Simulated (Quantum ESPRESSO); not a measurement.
**CaF2 (Fluorite): functionals and potentials for phonons**

Aim: how far do the phonons of CaF2 (Fluorite) hang on the functional and the potentials?

Method: DFT LDA, scalar-relativistic, plane waves, PseudoDojo norm-conserving pseudopotentials, in Quantum ESPRESSO 7.5.

The experiments to compare with:

“Microwave characterisation of CaF2 at cryogenic temperatures using a dielectric resonator technique” (2012, arxiv:1209.0110) reports for CaF2, fluorite, by TE011 dielectric resonator (Bridgman-grown crystal machined into a cylinder, 81 K): static dielectric constant (real relative permittivity at 29.25 GHz, 81 K) 6.505 ± 0.026 [Microwave value at 29.25 GHz; uncertainty dominated by sample dimensions].

Most raw output is cut from this account.

## 1. Starting point

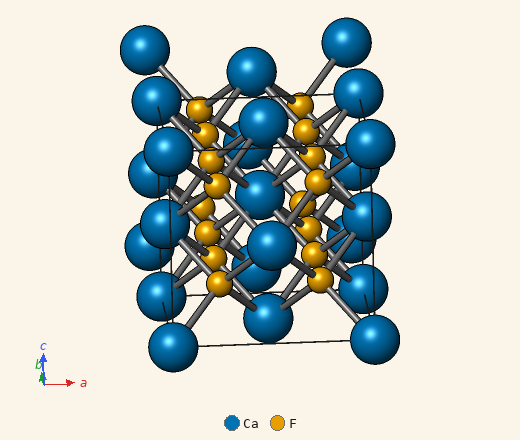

The cell as given, slightly off an axis (calcium blue, fluorine orange). 1×2×1 cells are drawn. This picture shows the conventional cell, with its axes. Some periodic images of atoms are drawn too.

Structure file:

```cif
data_structure
_symmetry_space_group_name_H-M 'Fm-3m'
_symmetry_Int_Tables_number 225
_cell_length_a 5.4620
_cell_length_b 5.4620
_cell_length_c 5.4620
_cell_angle_alpha 90.000
_cell_angle_beta 90.000
_cell_angle_gamma 90.000
_cell_volume 162.95
loop_
_atom_site_label
_atom_site_type_symbol
_atom_site_symmetry_multiplicity
_atom_site_Wyckoff_symbol
_atom_site_fract_x
_atom_site_fract_y
_atom_site_fract_z
_atom_site_occupancy
Ca1 Ca 4 a 0.00000 0.00000 0.00000 1
F1 F 8 c 0.75000 0.25000 0.75000 1
```

## 2. A first look

Before anything dear is run, a loose run with smearing shows whether this is a metal and how far the cell is from rest.

Contents of probe.in:

```
&CONTROL
  calculation = 'scf'
  prefix      = 'x'
  outdir      = './tmp'
  pseudo_dir  = './pseudo'
  tprnfor     = .true.
  tstress     = .true.
  verbosity   = 'high'
/
&SYSTEM
  ibrav       = 2
  celldm(1)   = 10.32168409
  nat         = 3
  ntyp        = 2
  ecutwfc     = 84.0
  occupations = 'smearing'
  smearing    = 'gaussian'
  degauss     = 0.01
/
&ELECTRONS
  conv_thr         = 1.0d-07
  mixing_beta      = 0.7
  electron_maxstep = 100
/
ATOMIC_SPECIES
 Ca     40.0780  Ca.upf
 F      18.9984  F.upf
ATOMIC_POSITIONS crystal
 Ca     0.000000000   0.000000000   0.000000000
 F      0.750000000   0.750000000   0.750000000
 F      0.250000000   0.250000000   0.250000000
K_POINTS automatic
 6 6 6 0 0 0
```

On the command line:

```sh
> OMP_NUM_THREADS=1 mpirun -n 4 pw.x -nk 4 -in probe.in > probe.out
```

It took 3.4 s on 4 MPI ranks of Intel Xeon 6975P-C (Granite Rapids), shared host; 12 s of CPU time.

Numbers from this step:

```
volume per atom   : 13.58 Å³
pressure          : -6.745 GPa
gap on the k-mesh : 6.947 eV
```

A gap of 6.9 eV opens on this mesh, so the crystal is taken as an insulator; the start stands at -6.7 GPa.

## 3. Relaxation

The relaxation runs at a cutoff a fifth above that of the response, since stress converges more slowly with the basis than frequencies do. Forces and stress are brought to rest with tight thresholds.

Contents of relax.in:

```
&CONTROL
  calculation   = 'vc-relax'
  prefix        = 'x'
  outdir        = './tmp'
  pseudo_dir    = './pseudo'
  tprnfor       = .true.
  tstress       = .true.
  forc_conv_thr = 2.0d-05
  etot_conv_thr = 1.0d-07
  nstep         = 40
/
&SYSTEM
  ibrav       = 2
  celldm(1)   = 10.32168409
  nat         = 3
  ntyp        = 2
  ecutwfc     = 101
  occupations = 'fixed'
  nbnd        = 14
/
&ELECTRONS
  conv_thr         = 1.0d-11
  mixing_beta      = 0.7
  electron_maxstep = 100
/
&IONS
/
&CELL
  press_conv_thr = 0.2
/
ATOMIC_SPECIES
 Ca     40.0780  Ca.upf
 F      18.9984  F.upf
ATOMIC_POSITIONS crystal
 Ca     0.000000000   0.000000000   0.000000000
 F      0.750000000   0.750000000   0.750000000
 F      0.250000000   0.250000000   0.250000000
K_POINTS automatic
 6 6 6 0 0 0
```

On the command line:

```sh
> OMP_NUM_THREADS=1 mpirun -n 4 pw.x -nk 4 -in relax.in > relax.out
```

Elapsed: 19 s, on 4 MPI ranks; 74 s of CPU time.

The steps of the relaxation:

| step | energy less that of the first step (eV) | largest force (eV/Å) | pressure (GPa) | volume (Å³) |
| --- | --- | --- | --- | --- |
| 1 | 0.0000 | 0.0000 | -6.71 | 40.74 |
| 2 | -0.0467 | 0.0000 | -4.09 | 39.36 |
| 3 | -0.0689 | 0.0000 | 0.72 | 37.39 |
| 4 | -0.0695 | 0.0000 | -0.06 | 37.67 |
| 5 | -0.0695 | 0.0000 | 0.00 | 37.65 |
| 6 | -0.0695 | 0.0000 | 0.00 | 37.65 |
| 7 | -0.0693 | 0.0000 | -0.01 | 37.65 |

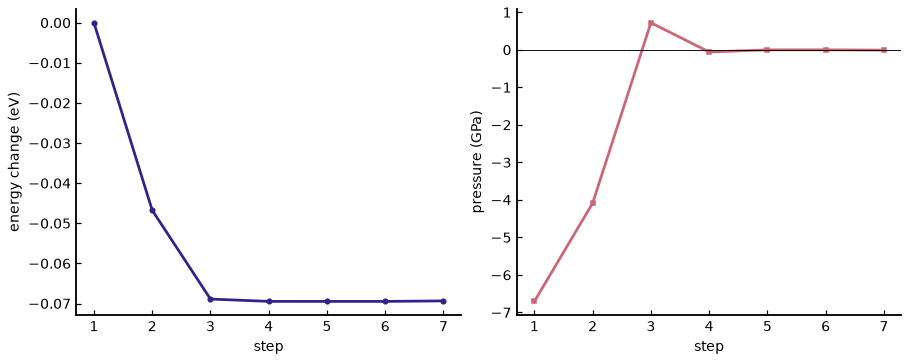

Energy and pressure along the relaxation.

| conventional cell, symmetrised | before | after | change |
| --- | --- | --- | --- |
| a (Å) | 5.462 | 5.320 | -2.6 % |
| b (Å) | 5.462 | 5.320 | -2.6 % |
| c (Å) | 5.462 | 5.320 | -2.6 % |
| volume (Å³/atom) | 13.58 | 12.55 | -7.6 % |

Final coordinates:

```
Ca F
1.0
    -2.66021    0.00000    2.66021
     0.00000    2.66021    2.66021
    -2.66021    2.66021    0.00000
Ca F
1 2
Direct
  0.00000 0.00000 0.00000
  0.75000 0.75000 0.75000
  0.25000 0.25000 0.25000
```

The last row of the table of steps is pw.x's closing run on a basis chosen anew for the final cell, so its energy can jump.

Read from the output:

```yaml
volume_per_atom: 12.55 Å³
pressure: -0.008 GPa
gap_on_the_k_mesh: 7.427 eV
```

The volume changes by -7.6 % from the cell with which this run began.

## 4. Self-consistent run for the response

Perturbation theory inherits every error of the wavefunctions, so the threshold is set near the limit of the arithmetic. With a gap, occupations are fixed, which also allows the response to an electric field.

Contents of scf.in:

```
&CONTROL
  calculation = 'scf'
  prefix      = 'x'
  outdir      = './tmp'
  pseudo_dir  = './pseudo'
  tprnfor     = .true.
  tstress     = .true.
/
&SYSTEM
  ibrav       = 2
  celldm(1)   = 10.05414028
  nat         = 3
  ntyp        = 2
  ecutwfc     = 84.0
  occupations = 'fixed'
  nbnd        = 14
/
&ELECTRONS
  conv_thr         = 1.0d-12
  mixing_beta      = 0.7
  electron_maxstep = 100
/
ATOMIC_SPECIES
 Ca     40.0780  Ca.upf
 F      18.9984  F.upf
ATOMIC_POSITIONS crystal
 Ca     0.000000000   0.000000000   0.000000000
 F      0.750000000   0.750000000   0.750000000
 F      0.250000000   0.250000000   0.250000000
K_POINTS automatic
 8 8 8 0 0 0
```

On the command line:

```sh
> OMP_NUM_THREADS=1 mpirun -n 4 pw.x -nk 4 -in scf.in > scf.out
```

Wall time 7.2 s (4 MPI ranks); 28 s of CPU time.

This step gave:

```
pressure : -0.01100 GPa
```

The cell stands at -0.011 GPa, close enough for phonons.

## 5. Linear response at Γ

At q = 0 one unit cell holds all displacements; symmetry groups them into irreducible representations that are solved one by one. The response to a field gives ε∞ and the Born charges, which polar modes need.

Contents of ph.in:

```
phonons
&INPUTPH
  prefix = 'x'
  outdir = './tmp'
  fildyn = 'g.dyn'
  tr2_ph = 1.0d-18
  epsil  = .true.
/
0.000000000000 0.000000000000 0.000000000000
```

On the command line:

```sh
> OMP_NUM_THREADS=1 mpirun -n 4 ph.x -nk 4 -in ph.in > ph.out
```

The job ended after 2 min (4 MPI ranks).

Read from the output:

* miss of the charge sum rule: 5.00e-4 e
* largest acoustic frequency at the zone centre before the sum rule: -2.52 cm⁻¹
* highest optical zone-centre mode (no LO-TO term): 339.6 cm⁻¹
* lowest optical zone-centre mode: 278.8 cm⁻¹
* mean high-frequency dielectric constant: 2.365
* largest Born charge in size (third of the trace): 2.382 e

Born charge (rows field, columns displacement), before the sum rule (e), principal values of the symmetric part by kind of site:

| atom | atoms with these values | low | middle | high | mean |
| --- | --- | --- | --- | --- | --- |
| Ca1 | 1 | 2.38 | 2.38 | 2.38 | 2.38 |
| F2 | 2 | -1.19 | -1.19 | -1.19 | -1.19 |

In full for F2:

```
-1.19  0.00  0.00
 0.00 -1.19  0.00
 0.00  0.00 -1.19
```

High-frequency dielectric tensor:

```
2.36 0.00 0.00
0.00 2.36 0.00
0.00 0.00 2.36
```

The acoustic modes at Γ come out as far as 2.5 cm⁻¹ from zero, where they should vanish, a small numerical error; the Born charges miss their sum rule by 5.0e-4 e, which is good.

## 6. Modes with the sum rule

A rigid shift of the crystal must cost nothing, but grids and finite bases break this; the acoustic sum rule is imposed before the matrix is diagonalised again. With Born charges the intensities follow, and the static dielectric tensor.

Contents of dynmat.in:

```
&INPUT
  fildyn = 'g.dyn'
  asr    = 'simple'
  fileig = 'dynmat.eig'
  lperm  = .true.
/
```

On the command line:

```sh
> dynmat.x -in dynmat.in > dynmat.out
```

Wall time 0.65 s (1 thread).

Read from the output:

```yaml
mean_static_dielectric_constant: 7.254
```

Unit eigenvectors of the mass-weighted matrix after the sum rule; no LO-TO term. The modes at Γ (shares of kinetic energy by element, %):

| mode | frequency (cm⁻¹) | symmetry | Ca % | F % |
| --- | --- | --- | --- | --- |
| 1 | 0.0 | acoustic | 51 | 49 |
| 2 | 0.0 | acoustic | 51 | 49 |
| 3 | 0.0 | acoustic | 51 | 49 |
| 4 | 278.8 | T1u | 49 | 51 |
| 5 | 278.8 | T1u | 49 | 51 |
| 6 | 278.8 | T1u | 49 | 51 |
| 7 | 339.6 | T2g | 0 | 100 |
| 8 | 339.6 | T2g | 0 | 100 |
| 9 | 339.6 | T2g | 0 | 100 |

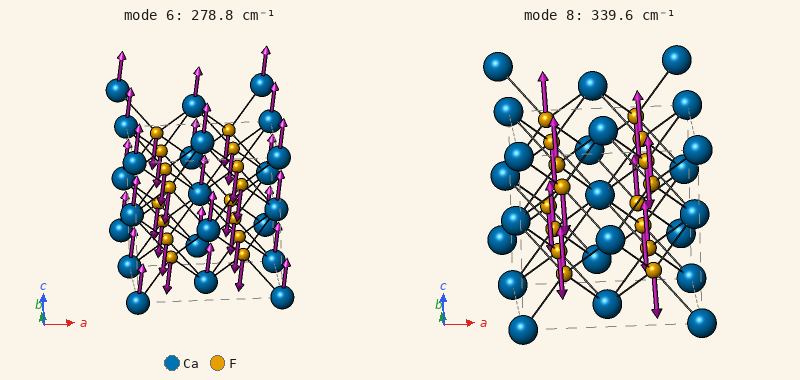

Displacement patterns of modes 6 and 8 at Γ; arrows are exaggerated. 1×2×1 conventional cells are drawn. Some periodic images of atoms are drawn too.

Degenerate modes summed, no LO-TO term. Lines of the infrared spectrum (strongest = 100):

| position (cm⁻¹) | lines merged | label | IR intensity, relative |
| --- | --- | --- | --- |
| 279 | 3 | T1u | 100 |
| 340 | 3 | T2g | 0.0 |

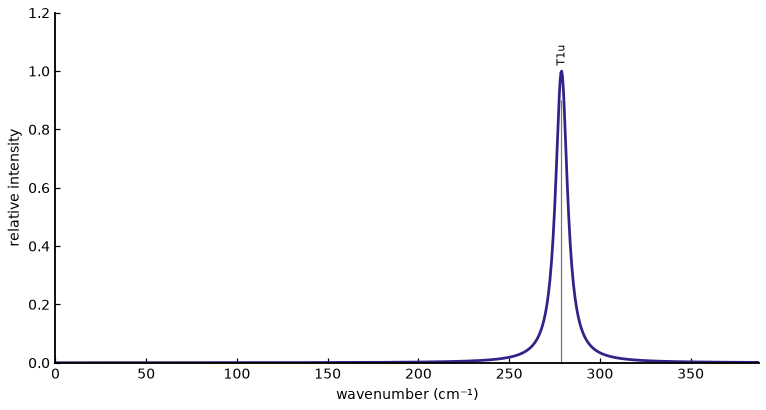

The infrared spectrum, broadened with Lorentzians of width 8 cm⁻¹; bars mark the lines.

Static dielectric tensor (ions relaxed, fixed cell):

```
7.25 0.00 0.00
0.00 7.25 0.00
0.00 0.00 7.25
```

The rule moves no optical mode by more than 0.1 cm⁻¹.

## 7. Modes along a direction of q (1 0 0)

A longitudinal polar mode sets up a macroscopic field that stiffens it; the term hangs on the direction from which q goes to zero.

Contents of dynmat.in:

```
&INPUT
  fildyn = 'g.dyn'
  asr    = 'simple'
  fileig = 'dynmat.eig'
  q(1)   = 1.0
  q(2)   = 0.0
  q(3)   = 0.0
/
```

On the command line:

```sh
> dynmat.x -in dynmat.in > dynmat.out
```

Run time: 0.64 s. Hardware: 1 thread.

This step gave:

```
highest mode moved by the LO-TO term : 488.4 cm⁻¹
```

Zone-centre frequencies as printed; negative means imaginary. Modes:

| mode | frequency (cm⁻¹) |
| --- | --- |
| 1 | 0 |
| 2 | 0 |
| 3 | 0 |
| 4 | 278.8 |
| 5 | 278.8 |
| 6 | 339.6 |
| 7 | 339.6 |
| 8 | 339.6 |
| 9 | 488.4 |

The field moves one mode, from 279 to 488 cm⁻¹; the others stay.

## 8. Relaxation, PBE, PseudoDojo NC

Each level has its own equilibrium cell, and frequencies belong to that cell.

The potential files change with the level, under the same file names as before.

This step: DFT PBE, scalar-relativistic, plane waves, PseudoDojo norm-conserving pseudopotentials (Quantum ESPRESSO 7.5).

Changes to relax.in since step 3:

```diff
@@ -13,3 +13,3 @@
   ibrav       = 2
-  celldm(1)   = 10.32168409
+  celldm(1)   = 10.05414028
   nat         = 3
```

On the command line:

```sh
> OMP_NUM_THREADS=1 mpirun -n 4 pw.x -nk 4 -in relax.in > relax.out
```

Wall time 21 s (4 MPI ranks).

Relaxation path:

| step | energy less that of the first step (eV) | largest force (eV/Å) | pressure (GPa) | volume (Å³) |
| --- | --- | --- | --- | --- |
| 1 | 0.0000 | 0.0000 | 9.95 | 37.65 |
| 2 | -0.0861 | 0.0000 | 4.49 | 39.59 |
| 3 | -0.1133 | 0.0000 | 0.64 | 41.35 |
| 4 | -0.1139 | 0.0000 | 0.05 | 41.65 |
| 5 | -0.1139 | 0.0000 | 0.00 | 41.68 |
| 6 | -0.1139 | 0.0000 | 0.00 | 41.68 |
| 7 | -0.1142 | 0.0000 | 0.00 | 41.68 |

| conventional cell, symmetrised | before | after | change |
| --- | --- | --- | --- |
| a (Å) | 5.320 | 5.504 | +3.4 % |
| b (Å) | 5.320 | 5.504 | +3.4 % |
| c (Å) | 5.320 | 5.504 | +3.4 % |
| volume (Å³/atom) | 12.55 | 13.89 | +10.7 % |

The relaxed structure:

```xyz
3
Lattice="-2.7519 0.0000 2.7519 0.0000 2.7519 2.7519 -2.7519 2.7519 0.0000" Properties=species:S:1:pos:R:3 pbc="T T T"
Ca    0.0000    0.0000    0.0000
F    -4.1278    4.1278    4.1278
F    -1.3759    1.3759    1.3759
```

This step gave:

```
volume per atom   : 13.89 Å³
pressure          : 0.003000 GPa
gap on the k-mesh : 7.195 eV
```

The volume changes by +10.7 % from the cell with which this run began.

## 9. Ground state, PBE, PseudoDojo NC

Changes to scf.in since step 4:

```diff
@@ -10,3 +10,3 @@
   ibrav       = 2
-  celldm(1)   = 10.05414028
+  celldm(1)   = 10.40056431
   nat         = 3
```

On the command line:

```sh
> OMP_NUM_THREADS=1 mpirun -n 4 pw.x -nk 4 -in scf.in > scf.out
```

The job ended after 7.9 s (4 MPI ranks; 30 s of CPU time).

Numbers from this step:

```
pressure : 0.001 GPa
```

## 10. Linear response at Γ, PBE, PseudoDojo NC

It starts from a fresh copy of the ground state of step 9.

ph.in is that of step 5.

On the command line:

```sh
> OMP_NUM_THREADS=1 mpirun -n 4 ph.x -nk 4 -in ph.in > ph.out
```

Wall time 2.3 min (4 MPI ranks); 9.1 min of CPU time.

Read from the output:

```
miss of the charge sum rule                                       : 4.80e-4 e
largest acoustic frequency at the zone centre before the sum rule : 4.92 cm⁻¹
highest optical zone-centre mode (no LO-TO term)                  : 306.6 cm⁻¹
lowest optical zone-centre mode                                   : 229.4 cm⁻¹
mean high-frequency dielectric constant                           : 2.258
largest Born charge in size (third of the trace)                  : 2.365 e
```

Born charge (rows field, columns displacement), before the sum rule (e), principal values of the symmetric part by kind of site:

| atom | atoms with these values | low | middle | high | mean |
| --- | --- | --- | --- | --- | --- |
| Ca1 | 1 | 2.37 | 2.37 | 2.37 | 2.37 |
| F2 | 2 | -1.18 | -1.18 | -1.18 | -1.18 |

In full for F2:

```
-1.18  0.00  0.00
 0.00 -1.18  0.00
 0.00  0.00 -1.18
```

The acoustic modes at Γ come out as far as 4.9 cm⁻¹ from zero, where they should vanish, a small numerical error; the Born charges miss their sum rule by 4.8e-4 e, which is good.

## 11. Zone-centre analysis, PBE, PseudoDojo NC

Contents of dynmat.in:

```
&INPUT
  fildyn = 'g.dyn'
  asr    = 'simple'
  fileig = 'dynmat.eig'
  lperm  = .true.
/
```

On the command line:

```sh
> dynmat.x -in dynmat.in > dynmat.out
```

Run time: 0.66 s. Hardware: 1 thread.

Numbers from this step:

```
highest optical zone-centre mode (no LO-TO term) : 306.5 cm⁻¹
lowest optical zone-centre mode                  : 229.3 cm⁻¹
mean static dielectric constant                  : 8.694
```

Unit eigenvectors of the mass-weighted matrix after the sum rule; no LO-TO term. Modes at Γ, with each element's share of the kinetic energy:

| mode | frequency (cm⁻¹) | symmetry | Ca % | F % |
| --- | --- | --- | --- | --- |
| 1 | 0.0 | acoustic | 51 | 49 |
| 2 | 0.0 | acoustic | 51 | 49 |
| 3 | 0.0 | acoustic | 51 | 49 |
| 4 | 229.4 | T1u | 49 | 51 |
| 5 | 229.4 | T1u | 49 | 51 |
| 6 | 229.4 | T1u | 49 | 51 |
| 7 | 306.5 | T2g | 0 | 100 |
| 8 | 306.5 | T2g | 0 | 100 |
| 9 | 306.5 | T2g | 0 | 100 |

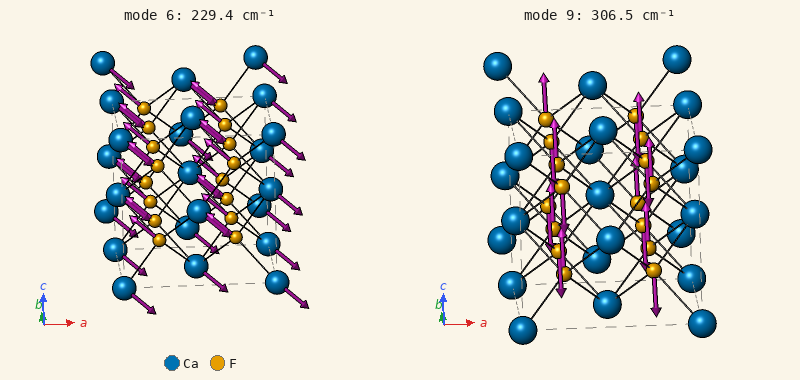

Displacement patterns of modes 6 and 9 at Γ; arrows are exaggerated. 1×2×1 conventional cells are drawn. Some periodic images of atoms are drawn too.

With PBE and PseudoDojo NC the highest optical mode lies at 307 cm⁻¹, -9.7 % from the first level, in a cell 10.7 % larger.

## 12. Check by a frozen phonon, PBE, PseudoDojo NC

The atoms are moved along one mode, by 0.015 Å at most in any Cartesian component, and the restoring forces give its frequency without the response code: a check of the response kernel of this functional.

Contents of frozen.in:

```
&CONTROL
  calculation = 'scf'
  prefix      = 'x'
  outdir      = './tmp'
  pseudo_dir  = './pseudo'
  tprnfor     = .true.
/
&SYSTEM
  ibrav       = 2
  celldm(1)   = 10.40056431
  nat         = 3
  ntyp        = 2
  ecutwfc     = 84.0
  occupations = 'fixed'
  nbnd        = 14
/
&ELECTRONS
  conv_thr         = 1.0d-11
  mixing_beta      = 0.7
  electron_maxstep = 100
/
ATOMIC_SPECIES
 Ca     40.0780  Ca.upf
 F      18.9984  F.upf
ATOMIC_POSITIONS crystal
 Ca     0.000000000   0.000000000   0.000000000
 F      0.752363019   0.753087818   0.747786159
 F      0.247636981   0.246912182   0.252213841
K_POINTS automatic
 8 8 8 0 0 0
```

On the command line:

```sh
> OMP_NUM_THREADS=1 mpirun -n 4 pw.x -nk 4 -in frozen.in > frozen.out
```

It took 46 s on 4 MPI ranks; 3 min of CPU time.

This step gave:

* gap on the k-mesh: 7.192 eV
* frequency from the forces: 306.7 cm⁻¹
* frequency from linear response: 306.5 cm⁻¹

The forces give 306.7 cm⁻¹ against 306.5 cm⁻¹ from linear response after the sum rule.

## 13. Check by a frozen phonon, PBE, PseudoDojo NC

Changes to frozen.in since step 12:

```diff
@@ -25,5 +25,5 @@
 ATOMIC_POSITIONS crystal
- Ca     0.000000000   0.000000000   0.000000000
- F      0.752363019   0.753087818   0.747786159
- F      0.247636981   0.246912182   0.252213841
+ Ca    -0.002427636   0.003533056   0.001635532
+ F      0.752560191   0.746273759   0.748275404
+ F      0.252560191   0.246273759   0.248275404
 K_POINTS automatic
```

Elapsed: 53 s, on 4 MPI ranks.

Read from the output:

```
gap on the k-mesh              : 7.193 eV
frequency from the forces      : 229.5 cm⁻¹
frequency from linear response : 229.4 cm⁻¹
```

The forces give 229.5 cm⁻¹ against 229.4 cm⁻¹ from linear response after the sum rule.

## 14. Relaxation, optB88-vdW, GBRV ultrasoft

The potential files change with the level, under the same file names as before; they were made for another functional, which input_dft overrides.

This step: DFT optB88-vdW, scalar-relativistic, plane waves, GBRV ultrasoft pseudopotentials (Quantum ESPRESSO 7.5).

Changes to relax.in since step 8:

```diff
@@ -16,3 +16,5 @@
   ntyp        = 2
-  ecutwfc     = 101
+  ecutwfc     = 54
+  ecutrho     = 324.0
+  input_dft   = 'vdw-df-obk8'
   occupations = 'fixed'
```

On the command line:

```sh
> OMP_NUM_THREADS=1 mpirun -n 4 pw.x -nk 4 -in relax.in > relax.out
```

Run time: 35 s. Hardware: 4 MPI ranks; 2.3 min of CPU time.

The steps of the relaxation:

| step | energy less that of the first step (eV) | largest force (eV/Å) | pressure (GPa) | volume (Å³) |
| --- | --- | --- | --- | --- |
| 1 | 0.0000 | 0.0000 | 7.95 | 37.65 |
| 2 | -0.0546 | 0.0000 | 3.51 | 39.20 |
| 3 | -0.0702 | 0.0000 | 0.41 | 40.51 |
| 4 | -0.0705 | 0.0000 | 0.03 | 40.69 |
| 5 | -0.0705 | 0.0000 | 0.00 | 40.70 |
| 6 | -0.0709 | 0.0000 | 0.00 | 40.70 |

| conventional cell, symmetrised | before | after | change |
| --- | --- | --- | --- |
| a (Å) | 5.320 | 5.460 | +2.6 % |
| b (Å) | 5.320 | 5.460 | +2.6 % |
| c (Å) | 5.320 | 5.460 | +2.6 % |
| volume (Å³/atom) | 12.55 | 13.57 | +8.1 % |

Final coordinates:

```
CELL_PARAMETERS angstrom
-2.73020 0.00000 2.73020
0.00000 2.73020 2.73020
-2.73020 2.73020 0.00000
ATOMIC_POSITIONS crystal
Ca 0.00000 0.00000 0.00000
F 0.75000 0.75000 0.75000
F 0.25000 0.25000 0.25000
```

Read from the output:

| Item | Value |
| --- | --- |
| volume per atom | 13.57 Å³ |
| pressure | 0.004 GPa |
| gap on the k-mesh | 7.225 eV |

The volume changes by +8.1 % from the cell with which this run began.

## 15. Ground state, optB88-vdW, GBRV ultrasoft

Changes to scf.in since step 9:

```diff
@@ -10,6 +10,8 @@
   ibrav       = 2
-  celldm(1)   = 10.40056431
+  celldm(1)   = 10.31866666
   nat         = 3
   ntyp        = 2
-  ecutwfc     = 84.0
+  ecutwfc     = 45.0
+  ecutrho     = 270.0
+  input_dft   = 'vdw-df-obk8'
   occupations = 'fixed'
```

On the command line:

```sh
> OMP_NUM_THREADS=1 mpirun -n 4 pw.x -nk 4 -in scf.in > scf.out
```

Elapsed: 20 s, on 4 MPI ranks.

Read from the output:

```
pressure : -0.018 GPa
```

## 16. Linear response at Γ, optB88-vdW, GBRV ultrasoft

It starts from a fresh copy of the ground state of step 15.

ph.in is that of step 10.

On the command line:

```sh
> OMP_NUM_THREADS=1 mpirun -n 4 ph.x -nk 4 -in ph.in > ph.out
```

It took 93 s on 4 MPI ranks.

Numbers from this step:

| Item | Value |
| --- | --- |
| miss of the charge sum rule | 4.00e-5 e |
| largest acoustic frequency at the zone centre before the sum rule | 11.1 cm⁻¹ |
| highest optical zone-centre mode (no LO-TO term) | 324.3 cm⁻¹ |
| lowest optical zone-centre mode | 255.0 cm⁻¹ |
| mean high-frequency dielectric constant | 2.268 |
| largest Born charge in size (third of the trace) | 2.357 e |

Born charge (rows field, columns displacement), before the sum rule (e), principal values of the symmetric part by kind of site:

| atom | atoms with these values | low | middle | high | mean |
| --- | --- | --- | --- | --- | --- |
| Ca1 | 1 | 2.36 | 2.36 | 2.36 | 2.36 |
| F2 | 2 | -1.18 | -1.18 | -1.18 | -1.18 |

In full for F2:

```
-1.18  0.00  0.00
 0.00 -1.18  0.00
 0.00  0.00 -1.18
```

The acoustic modes at Γ come out as far as 11.1 cm⁻¹ from zero, where they should vanish, a sizeable error of basis and grid or of the response kernel of this functional; the Born charges miss their sum rule by 4.0e-5 e, which is good.

(Part 1 of 2 ends here.)

[Host names and launcher messages were left out of these logs when they were recorded.]

[Logs are printed without paths, hosts, clocks, repeated set-up lines and the standing remarks that a program may print on its own settings, such as how far it seeks lower states.]

[Hosts, paths, dates, database ids (printed as entryN), source tags and the programs' standing remarks are cut or masked in the printed files.]
